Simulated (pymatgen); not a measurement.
# Replacing Si by Ti in RuSi₄P₄: what the powder lines tell

RuSi₄P₄ (space group P1, No. 1); a = 4.949 Å, b = 5.646 Å, c = 6.176 Å, α = 85.5°, β = 68.3° and γ = 70.7° (computed by DFT). Kinematic patterns for neutrons of 2.41 Å, with 50 % of the Si atoms replaced at random by Ti. Each pattern is scaled to its strongest line.

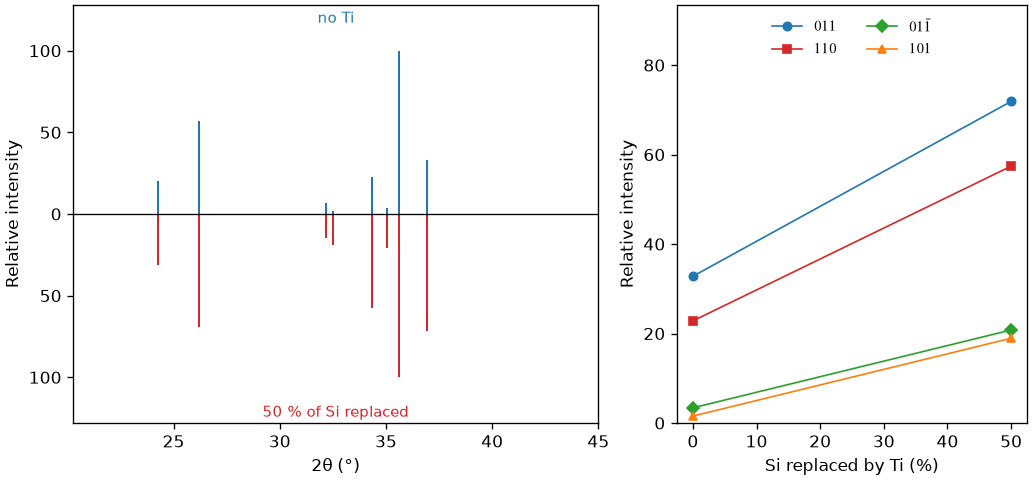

(011) at 36.94° changes most, from 33 % of the strongest line to 72 %. For neutrons Si has a scattering length of 4.1 fm and Ti one of −3.4 fm, so the site's average goes to 0.4 fm. The cell was kept fixed, so the lines stay where they are; in a real solid solution the lattice constants would change too and shift them. Whether RuSi₄P₄ takes this structure at room conditions isn't tested here.

Wall times of the underlying runs (pymatgen, neutron powder pattern, Si4P4Ru): 2 runs, 1.2 to 1.3 s each, on 1 thread of Arm Neoverse V2, shared host.
